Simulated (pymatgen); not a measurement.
# PbCl₂: powder lines when the lattice is scaled

PbCl₂ in the monoclinic space group P2₁/c, a = 10.069 Å, b = 4.244 Å, c = 15.626 Å and β = 90.2° (computed by DFT). Kinematic patterns for Mo Kα radiation (0.7107 Å), computed for this cell and for copies with all axes scaled by −1.0 % and +0.5 %.

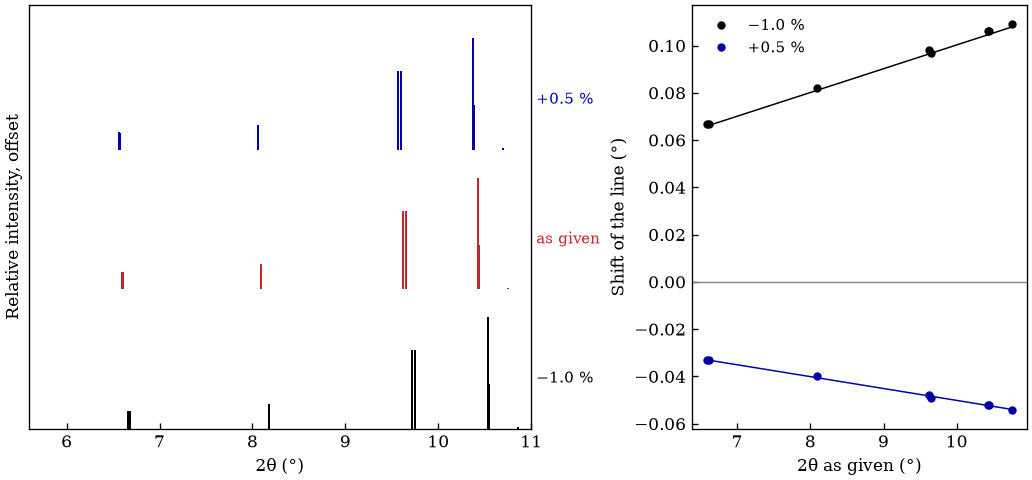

When every axis shrinks by 1.0 %, (102̄) at 6.59° moves by 0.07° and (111) at 10.75° by 0.11°. Differentiating Bragg's law gives Δ(2θ) = −2 tan θ · Δd/d (the curves on the right), so the same strain shifts lines at high angles most. That's why lattice constants are best taken from them. The structure is taken as given: this run doesn't tell whether it is the form that the compound takes at room conditions.

Wall times of the underlying runs (pymatgen, X-ray powder pattern, PbCl2): 3 runs, 1.2 s each, on 1 thread of Arm Neoverse V2, shared host.
